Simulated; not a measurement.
# Match the bands to the compounds

ZnBr₂, CdBr₂ and HgBr₂ in single layers of one structure, each computed with PBE. They differ in one element alone, Zn, Cd and Hg, which stand in one column of the periodic table. Each panel has its zero at its own valence-band top.

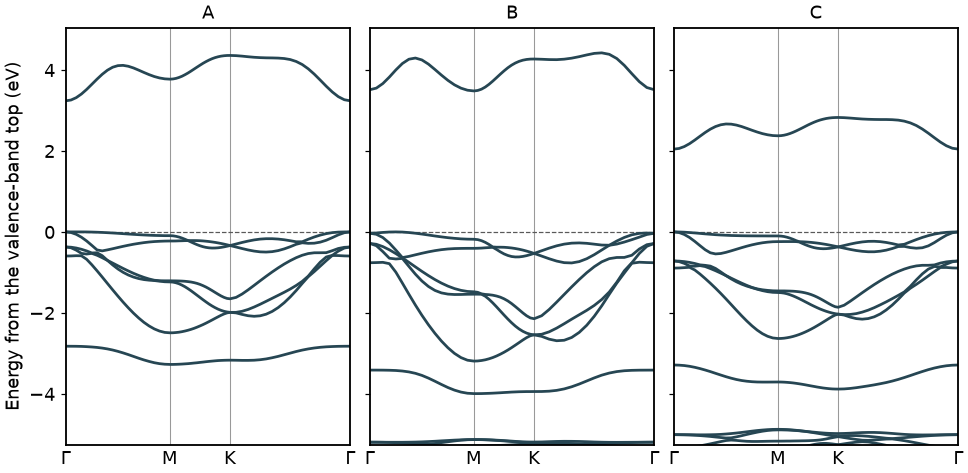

**Which panel shows which compound? The gap falls down the column in these runs.**

A is CdBr₂, B is ZnBr₂ and C is HgBr₂.

| compound | a (Å) | gap on the path (eV) | kind | valence top | conduction bottom |
| --- | --- | --- | --- | --- | --- |
| ZnBr₂ | 3.80 | 3.48 | indirect | between Γ and M (about 25 % of the way from Γ) | M |
| CdBr₂ | 4.06 | 3.24 | direct | Γ | Γ |
| HgBr₂ | 4.13 | 2.04 | direct | Γ | Γ |

ZnBr₂ is indirect, CdBr₂ is direct and HgBr₂ is direct. Spin–orbit coupling is left out, which matters most for the heaviest of them.

What the underlying runs cost (SCF and bands, PBE, 3 atoms, cutoff 420 eV), on shared hosts:

| formula | k-mesh | hardware | wall time |
| --- | --- | --- | --- |
| ZnBr2 | 7×7×1 | 4 threads of Arm Neoverse V1 | 1.8 s |
| CdBr2 | 8×8×1 | 4 threads of AMD EPYC 7R13 (Zen 3) | 2.7 s |
| HgBr2 | 8×8×1 | 4 threads of Intel Xeon Platinum 8259CL at 2.50GHz (Skylake/Cascade Lake) | 3.1 s |
